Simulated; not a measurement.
# ε₂ of HfO₂: PBE, r²SCAN and LDA compared

HfO₂, cubic, space group Fm3̄m (No. 225); a = 5.115 Å. The same cell was run with PBE, r²SCAN and LDA on 10 × 10 × 10 k-points, for independent particles. The plot shows ε₂.

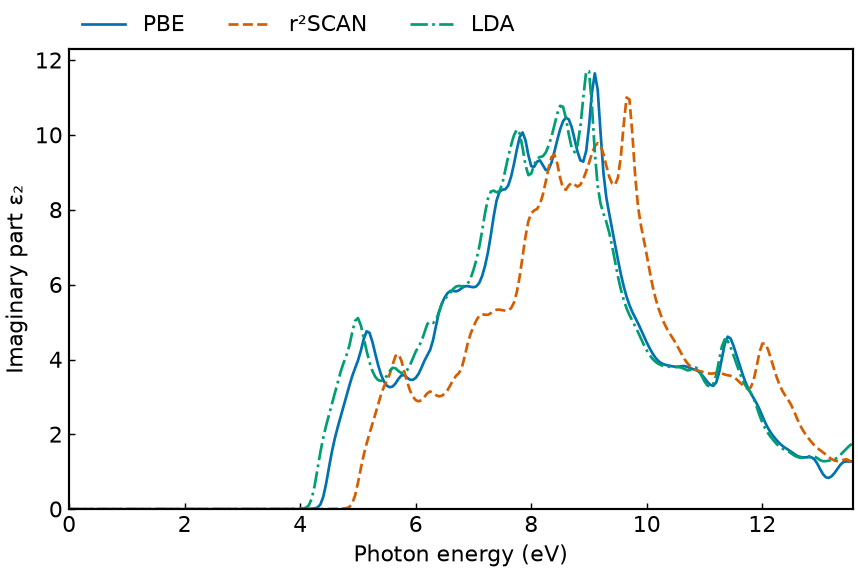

| functional | smallest vertical gap (eV) | ε∞ |
| --- | --- | --- |
| PBE | 3.72 | 5.49 |
| r²SCAN | 4.21 | 4.98 |
| LDA | 3.50 | 5.69 |

r²SCAN opens the widest vertical gap, 4.21 eV, 0.71 eV more than LDA, and has the lowest ε∞. Moved up by 0.70 eV, the curve of LDA stays within 11 % of the tallest peak from that of r²SCAN. Small bumps can be left over from the k-mesh. The attraction between electron and hole is left out; it would move strength to lower energies. Local fields are left out. All of these functionals as a rule give too small a gap. Spin–orbit coupling, sizeable for Hf, isn't included.

As a pure bulk crystal this form is stable only at raised temperature.

Values given without a source come from calculations.

Run times and hardware (SCF and optical response, HfO2, 3 atoms, k-mesh 8×8×8, dense mesh 10×10×10), all on 4 threads of Arm Neoverse V1, shared host:

| level | cutoff | wall time |
| --- | --- | --- |
| PBE | 420 eV | 9.6 s |
| LDA | 420 eV | 9.6 s |
| r2SCAN | 500 eV | 16 s |
